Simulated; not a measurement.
# V_C(2) in SiC: formation energy and charge states

A C vacancy (V_C(2)) in SiC (P6₃mc), in a supercell of 108 atoms, by PBEsol, at geometries from r²SCAN. The number in brackets tells inequivalent sites apart, in the order of the run's input. Zero on the horizontal axis is the valence edge.

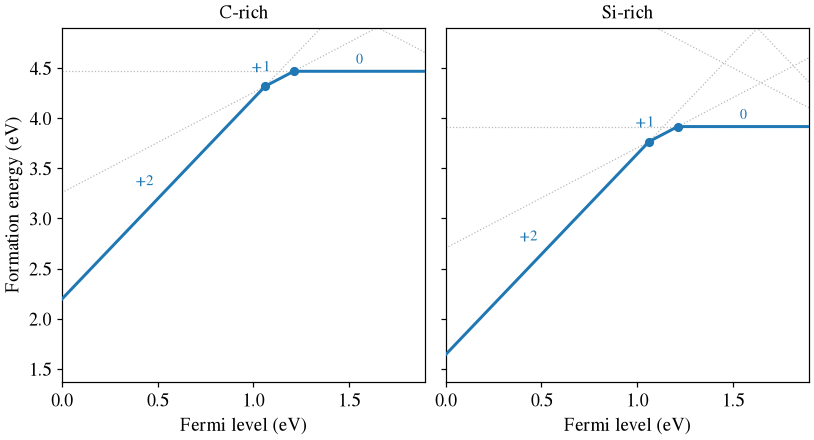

From the valence edge to the conduction edge the lowest charge state goes +2 → +1 → 0. The transition levels are ε(+2/+1) = 1.06 eV and ε(+1/0) = 1.21 eV, counted from the valence edge. ε(0/−1) lies less than 0.2 eV outside the gap, too little to rule it out inside. The range of +1 is narrower than the shift that the finite-size corrections give these levels, so it is uncertain. Going from C-rich to Si-rich conditions lowers all formation energies by 0.55 eV and leaves the transition levels where they are. Dotted lines continue the other charge states. Each limit is set by that element alone; where another compound of these elements is stable, the true range is narrower. Charge states from +2 to −2 were run. Charged states carry corrections for the periodic images and the potential's zero, of up to 0.75 eV. The gap of 1.90 eV is that of PBEsol, which is as a rule too small; with a hybrid functional levels can move by several tenths of an eV too.

Unless a measurement is named, the values are calculated.

Measured cost of this study's runs, whether or not they are used above, all on 8 threads of Arm Neoverse N1, shared host:

| run | level | formula | atoms | charge | k-mesh | cutoff | wall time |
| --- | --- | --- | --- | --- | --- | --- | --- |
| SCF | PBEsol | Si54C53 | 107 | -2 | 2×2×2 | 420 eV | 2.1 min |
| SCF and fields at the nuclei | PBEsol, spin-polarised | Si54C53 | 107 | -2 | 2×2×2 | 420 eV | 5.3 min |
| SCF and fields at the nuclei | PBEsol, spin-polarised | Si54C53 | 107 | -1 | 2×2×2 | 420 eV | 5 min |
| SCF | PBEsol | Si54C53 | 107 | 0 | 2×2×2 | 420 eV | 2.3 min |
| SCF and fields at the nuclei | PBEsol, spin-polarised | Si54C53 | 107 | 0 | 2×2×2 | 420 eV | 5.2 min |
| SCF and fields at the nuclei | PBEsol, spin-polarised | Si54C53 | 107 | +1 | 2×2×2 | 420 eV | 5.7 min |
| SCF | PBEsol | Si54C53 | 107 | +2 | 2×2×2 | 420 eV | 2.2 min |
| SCF and fields at the nuclei | PBEsol, spin-polarised | Si54C53 | 107 | +2 | 2×2×2 | 420 eV | 5.8 min |
| SCF | PBEsol | SiC | 108 | 0 | 2×2×2 | 420 eV | 89 s |
| SCF and bands | PBEsol | SiC | 12 | 0 | 10×10×2 | 420 eV | 41 s |
| place-levels (post-processing) | PBEsol | Si54C53 | 107 | 0 | – | – | 1.1 s |

Each time is that of one step. Some steps read the files of earlier runs, which need not all be listed here.
